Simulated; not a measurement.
# Formation energy of Br_N in Ge₃N₄

Br on an N site (Br_N) in Ge₃N₄ (P6₃/m), in a supercell of 56 atoms, by PBEsol. Formation energies are given with chemical potentials of the pure elements. For N that is the N-rich limit. Other conditions shift all charge states alike, by an amount that depends on the compounds of Br too. The solid line is the lowest formation energy, dotted lines continue each charge state, and the slope is the charge.

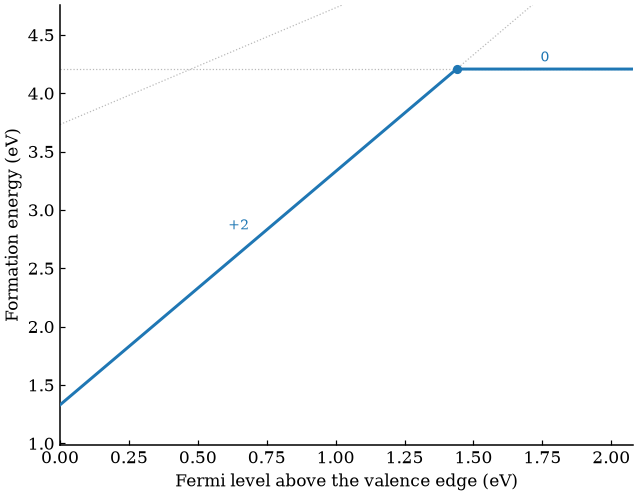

**Which charge state is the lowest with the Fermi level 1.2 eV above the valence edge, and what does the defect cost there?** +2, at 3.73 eV.

**Where is the level ε(+2/0)?** 1.44 eV above the valence edge, which is 0.64 eV below the conduction edge.

**Does it act as a donor or an acceptor when the Fermi level is in the middle of the gap?** As a donor: it is positively charged.

Charge states from +2 to −1 were run. The corrections for finite cell size reach 1.00 eV. The gap of 2.08 eV is that of PBEsol, which is as a rule too small; with a hybrid functional levels can move by several tenths of an eV too. The chemical potential of Br is that of the pure element; where a compound with the host's elements holds it more firmly, the true limit is lower, which raises all these energies alike and leaves the levels alone. Whether Ge₃N₄ takes this structure at room conditions isn't tested here.

Unless a measurement is named, the values are calculated.

Wall times in the study that this comes from, which may hold more runs than are used here, all on 4 threads of Arm Neoverse V2, shared host:

| run | level | formula | atoms | charge | k-mesh | cutoff | runs | wall time |
| --- | --- | --- | --- | --- | --- | --- | --- | --- |
| relaxation of atoms | PBEsol, spin-polarised | Ge24BrN31 | 56 | -1 | 1×1×1 | 420 eV | 1 | 9.3 min |
| relaxation of atoms | PBEsol | Ge24BrN31 | 56 | 0 | 1×1×1 | 420 eV | 1 | 2.7 min |
| relaxation of atoms | PBEsol, spin-polarised | Ge24BrN31 | 56 | +1 | 1×1×1 | 420 eV | 1 | 5 min |
| relaxation of atoms | PBEsol | Ge24BrN31 | 56 | +2 | 1×1×1 | 420 eV | 1 | 1.8 min |
| relaxation of atoms | PBEsol, spin-polarised | Ge24BrN31 | 56 | 0 | 1×1×1 | 420 eV | 1 | 8.5 min |
| relaxation of atoms | PBEsol | Ge3N4 | 28 | 0 | 1×1×2 | 420 eV | 1 | 8.8 s |
| SCF and bands | PBEsol | Ge3N4 | 14 | 0 | 4×4×9 | 420 eV | 2 | 76 to 78 s each |
| SCF and fields at the nuclei, from a saved state | PBEsol, spin-polarised | Ge24BrN31 | 56 | -1 | 2×2×2 | 420 eV | 1 | 2.2 min |
| SCF, from a saved state | PBEsol | Ge24BrN31 | 56 | 0 | 2×2×2 | 420 eV | 4 | 60 to 93 s each |
| SCF and fields at the nuclei, from a saved state | PBEsol, spin-polarised | Ge24BrN31 | 56 | +1 | 2×2×2 | 420 eV | 1 | 2.5 min |
| SCF, from a saved state | PBEsol | Ge24BrN31 | 56 | +2 | 2×2×2 | 420 eV | 1 | 61 s |
| SCF and fields at the nuclei, from a saved state | PBEsol, spin-polarised | Ge24BrN31 | 56 | 0 | 2×2×2 | 420 eV | 1 | 2.1 min |
| SCF | PBEsol | Ge3N4 | 28 | 0 | 2×2×4 | 420 eV | 1 | 16 s |
| place-levels (post-processing) | PBEsol | Ge24BrN31 | 56 | 0 | – | – | 1 | 0.43 s |

Each time is that of one step. Some steps read the files of earlier runs, which need not all be listed here.
